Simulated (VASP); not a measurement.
# Majority and minority states of CoRh₂O₄

CoRh₂O₄ in the cubic space group Fd3̄m; a = 8.507 Å. An r²SCAN calculation by VASP (8 × 8 × 8 k-points). Moments: Co 2.6 μB, all in one direction; whether another order lies lower isn't shown here. Projections count the spheres around the atoms.

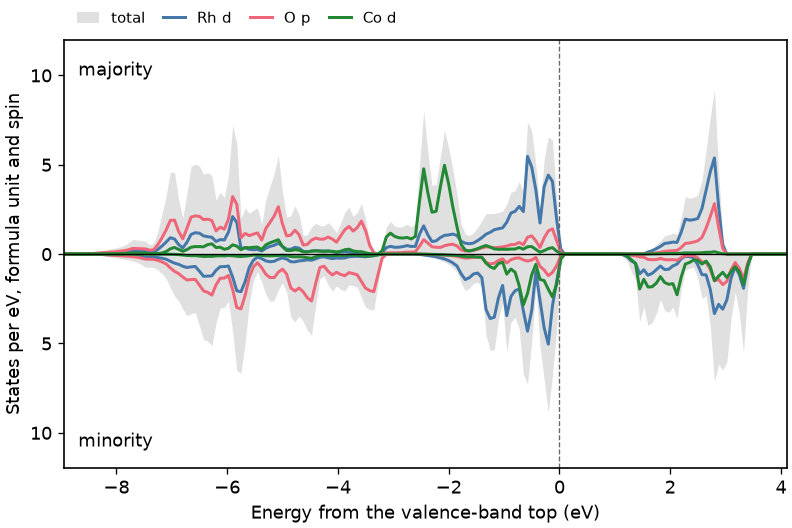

The net spin moment, the surplus of filled majority states, is 3.00 μB per formula unit. The gap is 1.2 eV wide, both spins counted. Averaged over filled and empty states, the Co d states of the two spins are centred at −2.8 and 0.6 eV, an exchange splitting of 3.4 eV.

r²SCAN as a rule gives too small a gap.

Measured cost: 9.4 min on 8 MPI ranks of Intel Xeon 6975P-C (Granite Rapids), shared host (VASP, SCF and DOS, r2SCAN, spin-polarised, CoRh2O4, 14 atoms, k-mesh 8×8×8, cutoff 520 eV).
